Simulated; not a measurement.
# Charge state +1 of H_i (antibonding, by C) in SiC (F-43m), part 2 of 2

Wanted: the geometry of H_i (antibonding, by C) at charge +1 in SiC (F-43m), and the states that it brings. We take a cell of 54 host atoms with 1 H put in.

Plane-wave PAW DFT, r2SCAN; relaxation and single points of a defect supercell at fixed charge in a uniform background.

So far: Starting point; Geometry, r2SCAN.

## 3. Single point

Level of this step: plane-wave PAW DFT, r2SCAN; single point of a charged defect supercell on the structure relaxed with r2SCAN; PAW set soft_1.

This run also reports how far each state near the gap is spread.

The input, qp1.point/input.yaml:

```yaml
crystal:
  checkpoint: "../qp1.relax.run"
  host: checkpoint
total_charge: 1
basis:
  ecutwfc: 500
  xc_grid: 2
hamiltonian:
  xc: r2scan
  pseudopotentials: { kind: paw, paw: { folder: soft_1 } }
kpoints:
  mp_grid: { grid: [2, 2, 2], shift: [0.5, 0.5, 0.5] }
scf:
  occupations: { method: fixed }
  max_iter: 60
output:
  forces: true
  eigenvalues: true
  charged_corrections:
    epsilon: 7.06
    static_epsilon: 10.43
    defect_position: [0.465221, 0.465221, 0.271005]
  eigenstates: { localisation: true }
  populations: true
  band_densities: [{ bands: [v1, v1] }, { bands: [c1, c1] }]
  write_density: true
  write_potential: true
  volumetric_format: npy
checkpoint:
  read: "../qp1.relax.run"
  write: "../qp1.point.run"
  compress: false
  write_wavefunctions: false
  write_every: 100000
```

On the command line:

```console
dft run input.yaml --threads 4 --pin off --max-ram 7536MiB --backend cpu --events-out ev --progress --plain --runs-dir out
```

Numbers of over 12 decimals in the logs are rounded to 6 here.

The log of the run:

```text
[...]
crystal.checkpoint: the structure is that of <dir>, a `relax` run, at its step 6: its result, under r2scan at a charge of 1 e; 55 atoms read, 0 with a starting moment; crystal.structure_sha256 for this input is
[...]
Crystal: 55 atoms, lattice volume = 509.401 Å³
Basis set: ecut = 500 eV, 12939 PW (Γ), exchange–correlation on 144×144×144 points (8 copies of the dense FFT grid, shifted against one another)
Bands: 163, of which v1, the nominal top of the filled ones, is band 108 counted from 1 (107 counted from 0)
Symmetry: 1 space group operations
[...]
k-points: 4 of 8 (time reversal used)
[...]
SCF iter   1: F=—  HF=-24087.866444 eV  |F-HF|=—  |Δ(HF+E_count)|=         —  Δρ=1.69e-6  dr2=8.48e-9  dr2_τ=4.22e-10  ethr=1.24e-11  ⟨swp⟩=3.0  Hψ=1525  notcnv=0
[...]
SCF iter   2: F=-24087.866444 eV  HF=-24087.866444 eV  |F-HF|=3.56e-9  |Δ(HF+E_count)|=   6.12e-9  Δρ=1.04e-6  dr2=3.34e-9  dr2_τ=1.24e-10  ethr=3.92e-12  ⟨swp⟩=8.0  Hψ=3152  notcnv=0
SCF 1 converged in 2 iterations: F = -24087.866444 eV  dr2 = 3.34e-9
[...]
SCF converged after 2 iterations
Free energy (F): -24087.866444 eV
[...]
Internal energy: -24087.866444 eV  (E = F + TS)
E sigma→0 (E₀):  -24087.866444 eV
Fermi energy:    10.491500 eV
[...]
--- Forces (eV/Å), atoms counted from 1 ---
  atom   1  Si    -0.00069440    -0.00098663     0.00185313
  atom   2  C      0.00042362     0.00038662    -0.00063549
  [... 23 atoms left out ...]
  atom  26  C     -0.00246964    -0.00138095    -0.00124088
  atom  27  Si     0.00042853    -0.00317306    -0.00298632
  atom  28  C     -0.00977707    -0.00681202     0.01494245
  [... 2 atoms left out ...]
  atom  31  Si     0.00230433    -0.00044602     0.00313696
  atom  32  C     -0.00297612    -0.00229028    -0.00177917
  atom  33  Si    -0.00005971     0.00235668    -0.00139272
  [... 9 atoms left out ...]
  atom  43  Si     0.00097529     0.00177090     0.00335284
  atom  44  C     -0.00507188     0.00007359    -0.00206919
  atom  45  Si     0.00415336    -0.00451108    -0.00039758
  [... 9 atoms left out ...]
  atom  55  H      0.01057958     0.01131412    -0.00566814
  max |Σ_I F_I| component: 9.46e-3 eV/Å
--- Charged-cell corrections in eV (Makov–Payne, q = +1.000 e, ε = 7.060 of the electrons, 10.430 with the ions) ---
[...]
E_corr1          = +0.368811  (monopole, q²α_M/2εL)
  F Makov-Payne    = n/a  (the rows are of the electrons' constant alone; dft place-levels tells what screens the charge)
[...]
--- Band table (eV) ---
[...]
[... further k-points left out ...]
--- Löwdin populations: 55 sites ---
  site symbol       q [e]
     0     Si      2.8756
     1      C      5.0183
  [... 23 atoms left out ...]
    25      C      5.0219
    26     Si      2.8470
    27      C      4.9928
  [... 2 atoms left out ...]
    30     Si      2.8884
    31      C      5.0222
    32     Si      2.8543
  [... 9 atoms left out ...]
    42     Si      2.8884
    43      C      5.0222
    44     Si      2.8544
  [... 9 atoms left out ...]
    54      H      0.6919
  spilling = 0.010490 (of n_electrons = 216.000000)
--- Band densities, each state counted as filled ---
  window                                       electrons  max residual (eV)  cut levels
  bands: [v1, v1]                               2.000000             1.3e-9           0
  bands: [c1, c1]                               2.000000             1.8e-5           0
```

It took 23 s on 4 threads of Arm Neoverse V1, shared host; peak memory 2.2 GiB; 92 s of CPU time.

States next to the filling edge at the first k-point, on the run's own zero (eigenstates.tsv). The participation number counts the atoms that a state is spread over, of 55; bands count from 0.

```
spin  band  energy (eV)  occupation  participation  largest share on  share
both   102        9.743        2.00           38.2               C16   0.04
both   103        9.843        2.00           39.4                C2   0.05
both   104        9.924        2.00           40.8               C50   0.04
both   105        9.947        2.00           42.5                C2   0.04
both   106       10.463        2.00           38.3               C18   0.04
both   107       10.492        2.00           39.8               C50   0.04
both   108       13.421        0.00           49.7              Si27   0.03
both   109       13.498        0.00           50.4              Si29   0.04
both   110       13.498        0.00           51.3               Si7   0.03
both   111       14.110        0.00           40.5               H55   0.07
both   112       14.278        0.00           51.9              Si29   0.03
```

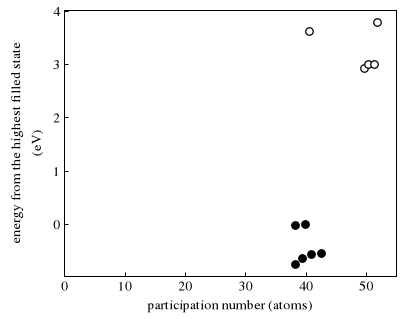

States next to the filling edge at the first k-point: energy against spread. Filled marks are occupied, open marks empty.

Under r2SCAN at the first k-point of a 2×2×2 shifted mesh, the highest filled state is spread over 40 of 55 atoms, and the lowest empty one, 2.93 eV above it, is spread over 50 of 55 atoms.

Valence electrons by atom (Löwdin), nearest atoms first, with the excess over far atoms of the same element, which can also hold differences between inequivalent host sites (the log counts sites from 0):

```
atom  distance from the centre (Å)  electrons  excess
 H55                          0.11      0.692       -
 C28                          1.00      4.993  -0.026
Si33                          1.88      2.854  -0.020
Si27                          1.89      2.847  -0.028
Si45                          1.89      2.854  -0.020
 C26                          2.20      5.022   0.003
 C32                          2.20      5.022   0.003
 C44                          2.21      5.022   0.003
```

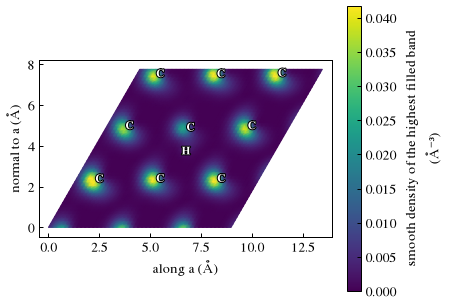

Smooth density of the highest filled band in the ac plane at fractional y = 0.465, through the centre, with atoms of C and H within 0.45 Å of it.

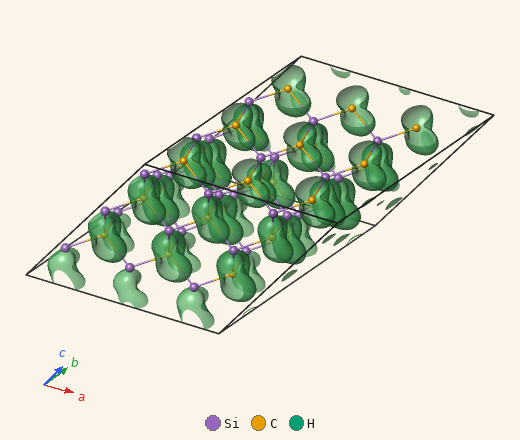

Surface of smooth density of the highest filled band = 0.0064 Å⁻³, which holds about 70 % of the integral of its size. H lies hidden behind other atoms in this view.

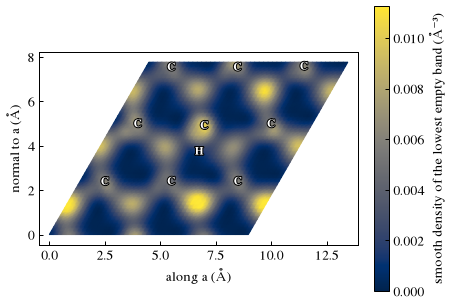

Smooth density of the lowest empty band in the ac plane at fractional y = 0.465, through the centre, with atoms of C and H within 0.45 Å of it.

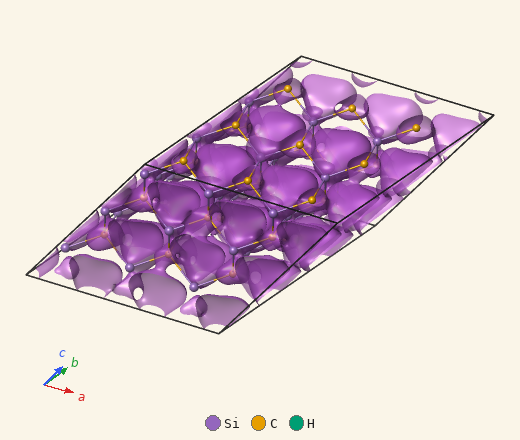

Surface of smooth density of the lowest empty band = 0.0039 Å⁻³, which holds about 70 % of the integral of its size. H lies hidden behind other atoms in this view.

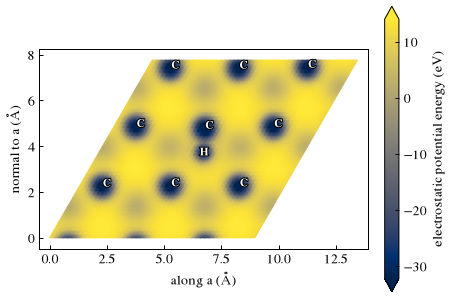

Electrostatic potential energy in the ac plane at fractional y = 0.465, through the centre, with atoms of C and H within 0.45 Å of it. With pseudopotentials it is smooth inside the atoms' cores, unlike the true potential.

From the caveats of place-levels on the r2SCAN run of this state at a 2×2×2 shifted mesh, each cut to its opening words:

- charge +1: it parts from the run at its places by a charge that spreads by about 3 Å along one vector (1.3 Å or more is wide), by its potential at epsilon 7.06, taken for [...]

## 4. What came out

| Item | Value |
| --- | --- |
| charge | +1 |
| total moment | none, the run has no spin polarisation |
| energy gained in the first finished relaxation of this state as set up | 2.63 eV, from the start as set up |
| largest displacement from the places given at the start | 0.11 Å |
| neighbours of H55 | C 1.10, Si 1.86, Si 1.94, Si 1.94, C 2.10, C 2.17, C 2.17 Å |
| highest filled state at the first k-point | spread over 40 of 55 atoms |
| lowest empty state at the first k-point | 2.93 eV above it, spread over 50 of 55 atoms |

In words: At charge +1 the cell relaxes by 2.63 eV from its start (a figure that depends in part on that start) in its first finished relaxation; after the last one (r2SCAN) atoms stand up to 0.11 Å from the places given at the start; at the first k-point the highest filled state is spread over 40 of 55 atoms and the lowest empty one lies 2.93 eV above it. place-levels (r2SCAN) holds charge +1 at 0 μB, and puts (+1/0) at 1.73 eV (with band filling) (no change of the lowest state) above the valence top, with a gap of 1.64 eV. The energy fell by 2.632 eV from the randomly displaced start; against the sites as typed, H55 ends farthest off, by 0.11 Å, once the mean shift is taken out. Against a neutral run at the same places, place-levels reads the difference in charge as wide (3.03 Å where it is widest against the cell, wide from 1.27 Å); the carrier so read can be that of either run. Limits: the images are only 9.0 Å apart; r2SCAN makes the gap too small and tends to spread out bound carriers.

[Logs are printed without paths, hosts, clocks, repeated set-up lines and the standing remarks that a program may print on its own settings, such as how far it seeks lower states.]

[Hosts, paths, dates, database ids (printed as entryN), source tags and the programs' standing remarks are cut or masked in the printed files.]

[A defect's name tells the site on which it was built; relaxed atoms can leave that site.]

[For some hosts the program warned that the k-mesh of the response run may be too coarse for force constants and the static dielectric constant; such warnings are not shown here.]
